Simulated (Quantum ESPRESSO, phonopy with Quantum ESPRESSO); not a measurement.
# LiF (Fm-3m): phonons against volume, part 7 of 8

Wanted: mode Grüneisen parameters of LiF and a free-energy fit over volumes.

Experimental results on record:
- volume expansion coefficient 99.6 1e-6/K and heat capacity C_P per formula unit 42 J/mol/K near room temperature (given in “High-Throughput Prediction of Finite-Temperature Properties using the Quasi-Harmonic Approximation”, 2016, arXiv:1603.06924)
- volume expansion coefficient 106.5 1e-6/K near room temperature (given in “Descriptors for thermal expansion in solids”, 2017, arXiv:1701.03966)

Quantum ESPRESSO 7.5; DFT PBE, scalar-relativistic, plane waves, GBRV ultrasoft pseudopotentials.

So far. Step 13 (Self-consistent run, V/V0 0.985): The run ends at a pressure of 1.07 GPa. Step 14 (Zone-centre response): The Born charges sum to zero within 0.0034 e; the rest is removed before use. Acoustic frequencies in this log differ from zero by the error of the sum rule, which ph.x does not impose.

### 16. Phonons, V/V0 0.985

This step: DFT PBE, scalar-relativistic, plane waves, GBRV ultrasoft pseudopotentials (phonopy with Quantum ESPRESSO 4.10.0 / 7.5).

Wall time 11 min (4 threads of Arm Neoverse V1, shared host).

Phonopy, LO-TO term from ph.x's tensors. The phonon branches at the labelled points (cm⁻¹):

```
    point  branch 1  branch 2  branch 3  branch 4  branch 5  branch 6
        Γ         0         0         0       283       283       628
        X       249       249       311       311       340       439
        U       237       302       302       324       400       410
jump to K       237       302       303       324       400       410
        Γ         0         0         0       283       283       628
        L       203       203       278       278       380       587
        W       262       309       309       355       382       382
        X       249       249       311       311       340       439
```

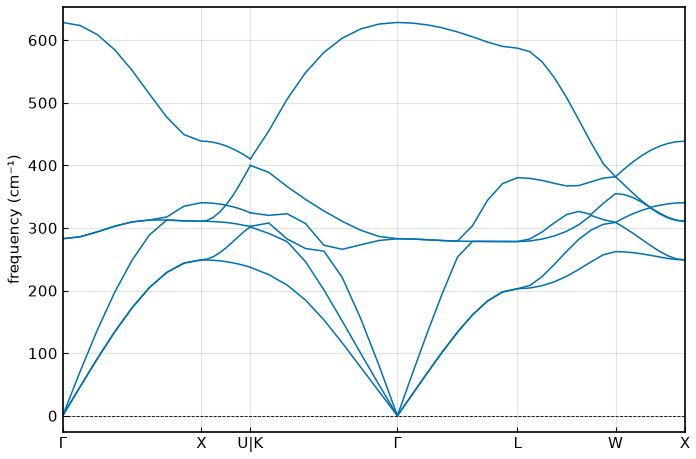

Phonon branches along the path.

No mode is imaginary beyond numerical noise along the path. The highest zone-centre mode (no LO–TO term) moved by +4.7 % for a volume change of -1.5 %.

The time given is that of the 2 pw.x runs on displaced cells behind this step.

### 17. Ground state at this cell, V/V0 1.03

A tight ground state at this cell gives the energy of this member; its pressure is the stress at this cutoff, which can carry an offset from the finite basis.

This step: DFT PBE, scalar-relativistic, plane waves, GBRV ultrasoft pseudopotentials (Quantum ESPRESSO 7.5).

System of this step: LiF. It takes space group Fm-3m (No. 225, cubic). The conventional cell has a = 4.106 Å, b = 4.106 Å, c = 4.106 Å, α = 90.00°, β = 90.00°, γ = 90.00°. Li has 6 F at 2.05 Å nearest. Nearest to F lie 6 Li at 2.05 Å. Farther neighbours and most contacts between anions are not listed.

File scf.in:

```
&CONTROL
  calculation = 'scf'
  prefix      = 'x'
  outdir      = './tmp'
  pseudo_dir  = './pseudo'
  tprnfor     = .true.
  tstress     = .true.
/
&SYSTEM
  ibrav       = 0
  nat         = 2
  ntyp        = 2
  ecutwfc     = 45.0
  ecutrho     = 270.0
  occupations = 'fixed'
  nbnd        = 7
/
&ELECTRONS
  conv_thr         = 1.0d-12
  mixing_beta      = 0.7
  electron_maxstep = 100
/
ATOMIC_SPECIES
 Li      6.9400  Li.upf
 F      18.9984  F.upf
CELL_PARAMETERS angstrom
     0.000000000    2.052908832    2.052908832
     2.052908832    0.000000000    2.052908832
     2.052908832    2.052908832    0.000000000
ATOMIC_POSITIONS crystal
 Li     0.000000000   0.000000000   0.000000000
 F      0.500000000   0.500000000   0.500000000
K_POINTS automatic
 12 12 12 0 0 0
```

On the command line:

```sh
$ OMP_NUM_THREADS=1 mpirun -n 4 pw.x -nk 4 -in scf.in > scf.out
```

The log of the run:

```text
[banner, memory and clock lines left out]
Program PWSCF v.7.5

     Message from routine setup:
     using ibrav=0 with symmetry is DISCOURAGED, use correct ibrav instead

     G-vector sticks info

     bravais-lattice index     =            0
     lattice parameter (alat)  =       5.4864  a.u.
     unit-cell volume          =     116.7712 (a.u.)^3
     number of atoms/cell      =            2
     number of atomic types    =            2
     number of electrons       =        10.00
[...]
atom    2 type  2   force =     0.00000000    0.00000000   -0.00000000

     Total force =     0.000000     Total SCF correction =     0.000000

     Computing stress (Cartesian axis) and pressure

          total   stress  (Ry/bohr**3)                   (kbar)     P=      -18.57
  -0.00012622   0.00000000   0.00000000          -18.57        0.00        0.00
   0.00000000  -0.00012622   0.00000000            0.00      -18.57        0.00
   0.00000000   0.00000000  -0.00012622            0.00        0.00      -18.57

     XML data file, charge density, pseudopotentials, collected wavefunctions
[key lines of the parts left out:]
!    total energy              =     -63.36485147 Ry
convergence has been achieved in  11 iterations
```

Wall time 2.6 s (4 MPI ranks).

The run ends at a pressure of -1.86 GPa.

### 18. Zone-centre response

In a polar crystal the Born charges and ε∞ give the long-range dipole term that a finite supercell misses. They are those of this k-mesh and were not tested on a denser one; where the gap is small they converge slowly, and the LO modes with them.

File ph.in:

```
phonons
&INPUTPH
  prefix = 'x'
  outdir = './tmp'
  fildyn = 'x.dyn'
  tr2_ph = 1.0d-18
  epsil  = .true.
/
0.000000000 0.000000000 0.000000000
```

scf.in is that of step 17.

On the command line:

```sh
$ OMP_NUM_THREADS=1 mpirun -n 4 ph.x -nk 4 -in ph.in > ph.out
```

The log of the run:

```text
[banner, memory and clock lines left out]
Program PHONON v.7.5

     ./tmp/x.save/

     IMPORTANT: XC functional enforced from input :
     Exchange-correlation= PBE
                           (   1   4   3   4   0   0   0)
     Any further DFT definition will be discarded
     Please, verify this is what you really want

     G-vector sticks info

     Reading collected, re-writing distributed wavefunctions in ./tmp/

     Number and degeneracy of irreps per q-point
       N         xq(1)         xq(2)         xq(3)   N irreps
[...]
freq (    1) =       0.528643 [THz] =      17.633623 [cm-1]
     freq (    2) =       0.528643 [THz] =      17.633623 [cm-1]
     freq (    3) =       0.528643 [THz] =      17.633623 [cm-1]
     freq (    4) =       7.349305 [THz] =     245.146419 [cm-1]
     freq (    5) =       7.349305 [THz] =     245.146419 [cm-1]
     freq (    6) =       7.349305 [THz] =     245.146419 [cm-1]
 **************************************************************************

     Mode symmetry, O_h (m-3m)  point group:

     freq (   1-   3) =         17.6  [cm-1]   --> T_1u G_15  G_4- I
     freq (   4-   6) =        245.1  [cm-1]   --> T_1u G_15  G_4- I
```

It took 26 s on 4 MPI ranks; 1.7 min of CPU time.

ε∞:

```
2.03 0.00 0.00
0.00 2.03 0.00
0.00 0.00 2.03
```

The Born charges sum to zero within 0.0033 e; the rest is removed before use. Acoustic frequencies in this log differ from zero by the error of the sum rule, which ph.x does not impose.

### 19. A displaced supercell

One atom (for the harmonic constants) or a pair of atoms (for the cubic ones) is moved by a few hundredths of an ångström; the forces on all atoms give a column of force constants. The threshold is tight because the forces are small.

System of this step: LiF. The cell holds 54 atoms: 27 Li and 27 F. Its edges and angles: a = 8.710 Å, b = 8.710 Å, c = 8.710 Å, α = 60.0°, β = 60.0°, γ = 60.0°. It derives from LiF, repeated 3×3×3.

File disp-00001.in:

```
&CONTROL
  calculation = 'scf'
  prefix      = 'x'
  outdir      = './tmp'
  pseudo_dir  = './pseudo'
  tprnfor     = .true.
  disk_io     = 'none'
/
&SYSTEM
  ibrav       = 0
  nat         = 54
  ntyp        = 2
  ecutwfc     = 45.0
  ecutrho     = 270.0
  occupations = 'fixed'
  nbnd        = 137
/
&ELECTRONS
  conv_thr         = 1.0d-11
  mixing_beta      = 0.7
  electron_maxstep = 100
/
ATOMIC_SPECIES
 Li      6.9400  Li.upf
 F      18.9984  F.upf
CELL_PARAMETERS angstrom
     0.000000000    6.158726497    6.158726497
     6.158726497    0.000000000    6.158726497
     6.158726497    6.158726497    0.000000000
ATOMIC_POSITIONS crystal
 Li     0.002296276   0.000000000   0.000000000
 Li     0.333333333   0.000000000   0.000000000
 Li     0.666666667   0.000000000   0.000000000
 Li     0.000000000   0.333333333   0.000000000
 Li     0.333333333   0.333333333   0.000000000
 Li     0.666666667   0.333333333   0.000000000
 Li     0.000000000   0.666666667   0.000000000
 Li     0.333333333   0.666666667   0.000000000
 Li     0.666666667   0.666666667   0.000000000
 Li     0.000000000   0.000000000   0.333333333
 Li     0.333333333   0.000000000   0.333333333
 Li     0.666666667   0.000000000   0.333333333
 Li     0.000000000   0.333333333   0.333333333
 Li     0.333333333   0.333333333   0.333333333
 Li     0.666666667   0.333333333   0.333333333
 Li     0.000000000   0.666666667   0.333333333
 Li     0.333333333   0.666666667   0.333333333
 Li     0.666666667   0.666666667   0.333333333
 Li     0.000000000   0.000000000   0.666666667
 Li     0.333333333   0.000000000   0.666666667
 Li     0.666666667   0.000000000   0.666666667
 Li     0.000000000   0.333333333   0.666666667
 Li     0.333333333   0.333333333   0.666666667
 Li     0.666666667   0.333333333   0.666666667
 Li     0.000000000   0.666666667   0.666666667
 Li     0.333333333   0.666666667   0.666666667
 Li     0.666666667   0.666666667   0.666666667
 F      0.166666667   0.166666667   0.166666667
 F      0.500000000   0.166666667   0.166666667
 F      0.833333333   0.166666667   0.166666667
 F      0.166666667   0.500000000   0.166666667
 F      0.500000000   0.500000000   0.166666667
 F      0.833333333   0.500000000   0.166666667
 F      0.166666667   0.833333333   0.166666667
 F      0.500000000   0.833333333   0.166666667
 F      0.833333333   0.833333333   0.166666667
 F      0.166666667   0.166666667   0.500000000
 F      0.500000000   0.166666667   0.500000000
 F      0.833333333   0.166666667   0.500000000
 F      0.166666667   0.500000000   0.500000000
 F      0.500000000   0.500000000   0.500000000
 F      0.833333333   0.500000000   0.500000000
 F      0.166666667   0.833333333   0.500000000
 F      0.500000000   0.833333333   0.500000000
 F      0.833333333   0.833333333   0.500000000
 F      0.166666667   0.166666667   0.833333333
 F      0.500000000   0.166666667   0.833333333
 F      0.833333333   0.166666667   0.833333333
 F      0.166666667   0.500000000   0.833333333
 F      0.500000000   0.500000000   0.833333333
 F      0.833333333   0.500000000   0.833333333
 F      0.166666667   0.833333333   0.833333333
 F      0.500000000   0.833333333   0.833333333
 F      0.833333333   0.833333333   0.833333333
K_POINTS automatic
 3 3 3 0 0 0
```

On the command line:

```sh
$ OMP_NUM_THREADS=1 mpirun -n 2 pw.x -nk 2 -in disp-00001.in > disp-00001.out
```

The log of the run:

```text
[banner, memory and clock lines left out]
Program PWSCF v.7.5

     Message from routine setup:
     using ibrav=0 with symmetry is DISCOURAGED, use correct ibrav instead

     G-vector sticks info

     bravais-lattice index     =            0
     lattice parameter (alat)  =      16.4591  a.u.
     unit-cell volume          =    3152.8213 (a.u.)^3
     number of atoms/cell      =           54
     number of atomic types    =            2
     number of electrons       =       270.00
[...]
atom    1 type  1   force =     0.00000000   -0.00174812   -0.00174812
     atom    2 type  1   force =    -0.00000000    0.00044741    0.00044741
     atom    3 type  1   force =     0.00000000    0.00043729    0.00043729
[...]
atom   53 type  2   force =     0.00016422   -0.00009958   -0.00009958
     atom   54 type  2   force =    -0.00016154   -0.00009898   -0.00009898

     Total force =     0.003134     Total SCF correction =     0.000000
     Message from routine punch:
     Nothing written, as per user request (disk_io='none')
[key lines of the parts left out:]
!    total energy              =   -1710.85094440 Ry
convergence has been achieved in  13 iterations
```

Wall time 10 min (2 MPI ranks); 21 min of CPU time.

### 20. Lattice dynamics at this volume, V/V0 1.03

This step: DFT PBE, scalar-relativistic, plane waves, GBRV ultrasoft pseudopotentials (phonopy with Quantum ESPRESSO 4.10.0 / 7.5).

It took 10 min on 4 threads; 42 min of CPU time.

No mode is imaginary beyond numerical noise along the path. The highest zone-centre mode (no LO–TO term) moved by -9.3 % for a volume change of +3.0 %.

The time given is that of the 2 pw.x runs on displaced cells behind this step.

### 21. Ground state at this cell, V/V0 0.97

A tight ground state at this cell gives the energy of this member; its pressure is the stress at this cutoff, which can carry an offset from the finite basis.

This step: DFT PBE, scalar-relativistic, plane waves, GBRV ultrasoft pseudopotentials (Quantum ESPRESSO 7.5).

System of this step: LiF. The structure is cubic, space group Fm-3m (No. 225). Conventional cell: a = 4.024 Å, b = 4.024 Å, c = 4.024 Å, α = 90.00°, β = 90.00°, γ = 90.00°. Nearest to Li lie 6 F at 2.01 Å. Nearest to F lie 6 Li at 2.01 Å. Farther neighbours and most contacts between anions are not listed.

scf.in, as its differences from that of step 18:

```diff
@@ -26,5 +26,5 @@
 CELL_PARAMETERS angstrom
-     0.000000000    2.052908832    2.052908832
-     2.052908832    0.000000000    2.052908832
-     2.052908832    2.052908832    0.000000000
+     0.000000000    2.012246434    2.012246434
+     2.012246434    0.000000000    2.012246434
+     2.012246434    2.012246434    0.000000000
 ATOMIC_POSITIONS crystal
```

On the command line:

```sh
$ OMP_NUM_THREADS=1 mpirun -n 4 pw.x -nk 4 -in scf.in > scf.out
```

The log of the run:

```text
[banner, memory and clock lines left out]
Program PWSCF v.7.5

     Message from routine setup:
     using ibrav=0 with symmetry is DISCOURAGED, use correct ibrav instead

     G-vector sticks info

     bravais-lattice index     =            0
     lattice parameter (alat)  =       5.3777  a.u.
     unit-cell volume          =     109.9690 (a.u.)^3
     number of atoms/cell      =            2
     number of atomic types    =            2
     number of electrons       =        10.00
[...]
atom    2 type  2   force =     0.00000000   -0.00000000   -0.00000000

     Total force =     0.000000     Total SCF correction =     0.000000

     Computing stress (Cartesian axis) and pressure

          total   stress  (Ry/bohr**3)                   (kbar)     P=       22.03
   0.00014973  -0.00000000  -0.00000000           22.03       -0.00       -0.00
  -0.00000000   0.00014973   0.00000000           -0.00       22.03        0.00
   0.00000000   0.00000000   0.00014973            0.00        0.00       22.03

     XML data file, charge density, pseudopotentials, collected wavefunctions
[key lines of the parts left out:]
!    total energy              =     -63.36481249 Ry
convergence has been achieved in  11 iterations
```

Elapsed: 2.5 s, on 4 MPI ranks.

The run ends at a pressure of 2.20 GPa.

### 22. Born charges and dielectric tensor

In a polar crystal the Born charges and ε∞ give the long-range dipole term that a finite supercell misses. They are those of this k-mesh and were not tested on a denser one; where the gap is small they converge slowly, and the LO modes with them.

ph.in is that of step 18.

scf.in is that of step 21.

On the command line:

```sh
$ OMP_NUM_THREADS=1 mpirun -n 4 ph.x -nk 4 -in ph.in > ph.out
```

The log of the run:

```text
[banner, memory and clock lines left out]
Program PHONON v.7.5

     ./tmp/x.save/

     IMPORTANT: XC functional enforced from input :
     Exchange-correlation= PBE
                           (   1   4   3   4   0   0   0)
     Any further DFT definition will be discarded
     Please, verify this is what you really want

     G-vector sticks info

     Reading collected, re-writing distributed wavefunctions in ./tmp/

     Number and degeneracy of irreps per q-point
       N         xq(1)         xq(2)         xq(3)   N irreps
[...]
freq (    1) =       0.500950 [THz] =      16.709879 [cm-1]
     freq (    2) =       0.500950 [THz] =      16.709879 [cm-1]
     freq (    3) =       0.500950 [THz] =      16.709879 [cm-1]
     freq (    4) =       8.871650 [THz] =     295.926390 [cm-1]
     freq (    5) =       8.871650 [THz] =     295.926390 [cm-1]
     freq (    6) =       8.871650 [THz] =     295.926390 [cm-1]
 **************************************************************************

     Mode symmetry, O_h (m-3m)  point group:

     freq (   1-   3) =         16.7  [cm-1]   --> T_1u G_15  G_4- I
     freq (   4-   6) =        295.9  [cm-1]   --> T_1u G_15  G_4- I
```

Elapsed: 25 s, on 4 MPI ranks.

The Born charges sum to zero within 0.0035 e; the rest is removed before use. Acoustic frequencies in this log differ from zero by the error of the sum rule, which ph.x does not impose.

### 23. A displaced supercell

One atom (for the harmonic constants) or a pair of atoms (for the cubic ones) is moved by a few hundredths of an ångström; the forces on all atoms give a column of force constants. The threshold is tight because the forces are small.

System of this step: LiF. The cell holds 54 atoms: 27 Li and 27 F. Its edges and angles: a = 8.537 Å, b = 8.537 Å, c = 8.537 Å, α = 60.0°, β = 60.0°, γ = 60.0°. It derives from LiF, repeated 3×3×3.

disp-00001.in, as its differences from that of step 19:

```diff
@@ -26,7 +26,7 @@
 CELL_PARAMETERS angstrom
-     0.000000000    6.158726497    6.158726497
-     6.158726497    0.000000000    6.158726497
-     6.158726497    6.158726497    0.000000000
+     0.000000000    6.036739302    6.036739302
+     6.036739302    0.000000000    6.036739302
+     6.036739302    6.036739302    0.000000000
 ATOMIC_POSITIONS crystal
- Li     0.002296276   0.000000000   0.000000000
+ Li     0.002342678   0.000000000   0.000000000
  Li     0.333333333   0.000000000   0.000000000
```

On the command line:

```sh
$ OMP_NUM_THREADS=1 mpirun -n 2 pw.x -nk 2 -in disp-00001.in > disp-00001.out
```

The log of the run:

```text
[banner, memory and clock lines left out]
Program PWSCF v.7.5

     Message from routine setup:
     using ibrav=0 with symmetry is DISCOURAGED, use correct ibrav instead

     G-vector sticks info

     bravais-lattice index     =            0
     lattice parameter (alat)  =      16.1330  a.u.
     unit-cell volume          =    2969.1618 (a.u.)^3
     number of atoms/cell      =           54
     number of atomic types    =            2
     number of electrons       =       270.00
[...]
atom    1 type  1   force =    -0.00000000   -0.00209708   -0.00209708
     atom    2 type  1   force =     0.00000000    0.00047373    0.00047373
     atom    3 type  1   force =     0.00000000    0.00046263    0.00046263
[...]
atom   53 type  2   force =     0.00016955   -0.00010264   -0.00010264
     atom   54 type  2   force =    -0.00016675   -0.00010199   -0.00010199

     Total force =     0.003587     Total SCF correction =     0.000000
     Message from routine punch:
     Nothing written, as per user request (disk_io='none')
[key lines of the parts left out:]
!    total energy              =   -1710.84988466 Ry
convergence has been achieved in  13 iterations
```

Elapsed: 9.7 min, on 2 MPI ranks.

### 24. Lattice dynamics at this volume, V/V0 0.97

This step: DFT PBE, scalar-relativistic, plane waves, GBRV ultrasoft pseudopotentials (phonopy with Quantum ESPRESSO 4.10.0 / 7.5).

It took 9.7 min on 4 threads.

No mode is imaginary beyond numerical noise along the path. The highest zone-centre mode (no LO–TO term) moved by +9.5 % for a volume change of -3.0 %.

The time given is that of the 2 pw.x runs on displaced cells behind this step.

### 25. Ground state at this cell, V/V0 1.05

A tight ground state at this cell gives the energy of this member; its pressure is the stress at this cutoff, which can carry an offset from the finite basis.

This step: DFT PBE, scalar-relativistic, plane waves, GBRV ultrasoft pseudopotentials (Quantum ESPRESSO 7.5).

System of this step: LiF. The structure is cubic, space group Fm-3m (No. 225). The conventional cell has a = 4.132 Å, b = 4.132 Å, c = 4.132 Å, α = 90.00°, β = 90.00°, γ = 90.00°. Li has 6 F at 2.07 Å nearest. Nearest to F lie 6 Li at 2.07 Å. Farther neighbours and most contacts between anions are not listed.

scf.in, as its differences from that of step 22:

```diff
@@ -26,5 +26,5 @@
 CELL_PARAMETERS angstrom
-     0.000000000    2.012246434    2.012246434
-     2.012246434    0.000000000    2.012246434
-     2.012246434    2.012246434    0.000000000
+     0.000000000    2.066111181    2.066111181
+     2.066111181    0.000000000    2.066111181
+     2.066111181    2.066111181    0.000000000
 ATOMIC_POSITIONS crystal
```

On the command line:

```sh
$ OMP_NUM_THREADS=1 mpirun -n 4 pw.x -nk 4 -in scf.in > scf.out
```

The log of the run:

```text
[banner, memory and clock lines left out]
Program PWSCF v.7.5

     Message from routine setup:
     using ibrav=0 with symmetry is DISCOURAGED, use correct ibrav instead

     G-vector sticks info

     bravais-lattice index     =            0
     lattice parameter (alat)  =       5.5216  a.u.
     unit-cell volume          =     119.0386 (a.u.)^3
     number of atoms/cell      =            2
     number of atomic types    =            2
     number of electrons       =        10.00
[...]
atom    2 type  2   force =    -0.00000000    0.00000000    0.00000000

     Total force =     0.000000     Total SCF correction =     0.000000

     Computing stress (Cartesian axis) and pressure

          total   stress  (Ry/bohr**3)                   (kbar)     P=      -29.54
  -0.00020084  -0.00000000  -0.00000000          -29.54       -0.00       -0.00
  -0.00000000  -0.00020084  -0.00000000           -0.00      -29.54       -0.00
  -0.00000000  -0.00000000  -0.00020084           -0.00       -0.00      -29.54

     XML data file, charge density, pseudopotentials, collected wavefunctions
[key lines of the parts left out:]
!    total energy              =     -63.36448179 Ry
convergence has been achieved in  11 iterations
```

Run time: 2.5 s. Hardware: 4 MPI ranks.

The run ends at a pressure of -2.95 GPa.

[end of part 7 of 8]

[Logs are printed without paths, hosts, clocks, repeated set-up lines and the standing remarks that a program may print on its own settings, such as how far it seeks lower states.]

[Hosts, paths, dates, database ids (printed as entryN), source tags and the programs' standing remarks are cut or masked in the printed files.]

[A step with changed settings may run another functional than the one named; its input shows which.]

[Of the runs on displaced cells, only some may be shown.]
